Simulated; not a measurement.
# Charge states of O_i in Ga₂O₃

An O interstitial, placed in a void with 5 neighbours (O_i) in Ga₂O₃ (C2/m), in a supercell of 120 atoms. The total energies were computed with r²SCAN. Formation energies are given with chemical potentials of the pure elements. For O this is the O-rich limit, where the defect costs the least; under Ga-rich conditions every energy is 3.48 eV higher. The solid line is the lowest formation energy, dotted lines continue each charge state, and the slope is the charge.

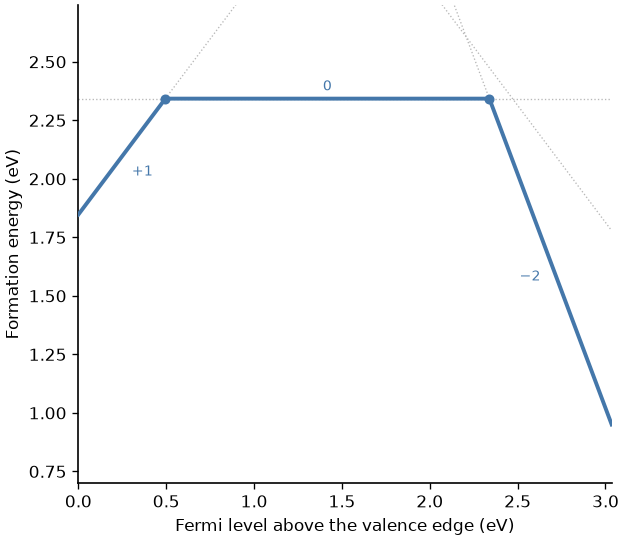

From the valence edge to the conduction edge the lowest charge state goes +1 → 0 → −2. The transition levels are ε(+1/0) = 0.50 eV and ε(0/−2) = 2.34 eV above the valence edge. −1 is never the lowest state: the defect goes from 0 straight to −2, which is called negative-U behaviour.

Charge states from +1 to −2 were run. Only this site was run; in some charge states another one may be lower. Charged states carry corrections for the periodic images and the potential's zero, of up to 0.40 eV. The gap is 3.04 eV in r²SCAN, as a rule still less than the measured one.

Wall times in the study that this comes from, which may hold more runs than are used here, on shared hosts:

| run | level | formula | atoms | charge | k-mesh | cutoff | hardware | runs | wall time |
| --- | --- | --- | --- | --- | --- | --- | --- | --- | --- |
| relaxation of atoms | r2SCAN | Ga48O73 | 121 | -2 to 0 | 1×1×1 | 500 eV | 1 × NVIDIA H100 80GB HBM3 with 5 threads of AMD EPYC 7R13 (Zen 3) | 2 | 25 to 33 s each |
| relaxation of atoms | r2SCAN, spin-polarised | Ga48O73 | 121 | -2 to +1 | 1×1×1 | 500 eV | 1 × NVIDIA H100 80GB HBM3 with 5 threads of AMD EPYC 7R13 (Zen 3) | 4 | 35 to 40 s each |
| relaxation of atoms | r2SCAN | Ga2O3 | 20 | 0 | 1×3×2 | 500 eV | 5 threads of AMD EPYC 7R13 (Zen 3) | 1 | 11 s |
| SCF and bands | r2SCAN | Ga2O3 | 10 | 0 | 9×9×5 | 500 eV | 5 threads of AMD EPYC 7R13 (Zen 3) | 2 | 28 to 35 s each |
| SCF, from a saved state | r2SCAN | Ga48O73 | 121 | -2 to 0 | 2×2×2 | 500 eV | 1 × NVIDIA H100 80GB HBM3 with 5 threads of AMD EPYC 7R13 (Zen 3) | 6 | 7.3 to 20 s each |
| SCF and fields at the nuclei, from a saved state | r2SCAN, spin-polarised | Ga48O73 | 121 | -2 to +1 | 2×2×2 | 500 eV | 1 × NVIDIA H100 80GB HBM3 with 5 threads of AMD EPYC 7R13 (Zen 3) | 4 | 45 to 50 s each |
| SCF | r2SCAN | Ga2O3 | 20 | 0 | 2×6×4 | 500 eV | 5 threads of AMD EPYC 7R13 (Zen 3) | 1 | 9.2 s |
| place-levels (post-processing) | r2SCAN | Ga48O73 | 121 | 0 | – | – | 5 threads of AMD EPYC 7R13 (Zen 3) | 1 | 0.93 s |

Each time is that of one step. Some steps read the files of earlier runs, which need not all be listed here.
